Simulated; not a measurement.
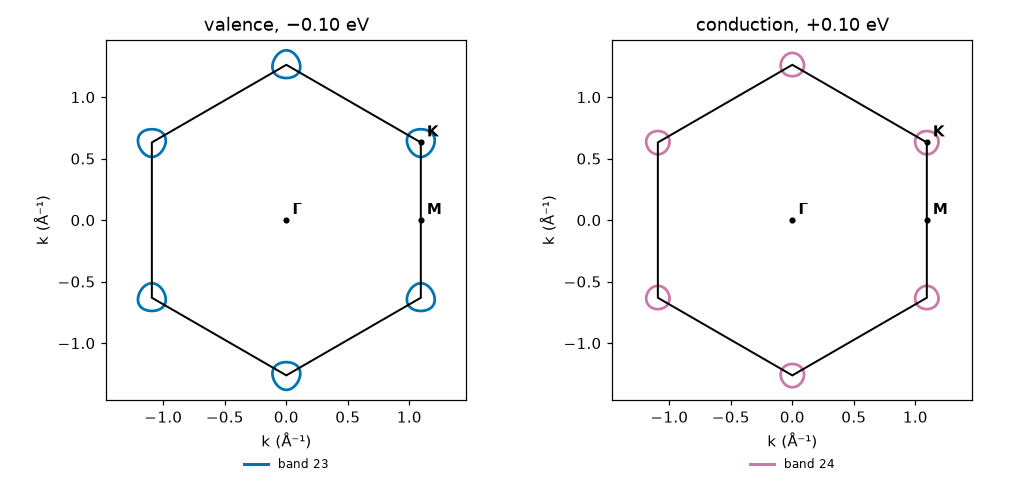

A WSe₂ monolayer (space group of the slab cell P-6m2): constant-energy contours at both band edges (energies from each edge).

These are results of DFT PBE, scalar-relativistic, plane waves, PAW; levels and slopes on a dense k mesh at the converged density, not measurements. No spin polarisation. k mesh for the levels: 72×72×1. Cell and positions as given, without relaxation. The cell comes from a database of computed structures, not from a measurement.

Masses come from a second pass at points close to the extrema; at the energies drawn a band may no longer be parabolic.

Question: What kind of gap has this crystal, and what size does the calculation give?

Answer: The gap is direct, 1.52 eV at this level of theory, which underestimates gaps and can reorder valleys that lie close.

Question: Give the valleys and their effective masses.

Answer: Valence band (extrema up to 0.10 eV from the edge): two equivalent maxima at K, mass 0.42 mₑ in all directions. Band 23 forms the valence edge.
Conduction band (extrema up to 0.10 eV from the edge): two equivalent minima at K, mass 0.32 mₑ in all directions. Band 24 forms the conduction edge.

Spin-orbit coupling, left out here, can change the gap, its kind, the place of the band edges and the masses, since the compound holds W and Se.

The run behind this (3 atoms in its input) took 5.6 min (wall time) on one thread of Arm Neoverse N1, with a peak memory of 1.1 GiB. Command: `dft run input.yaml --threads 1 --pin off --max-ram 3072MiB --backend cpu --events-out ev --progress --plain --runs-dir out`. The host was shared, so the time is rough. The program was a development build.
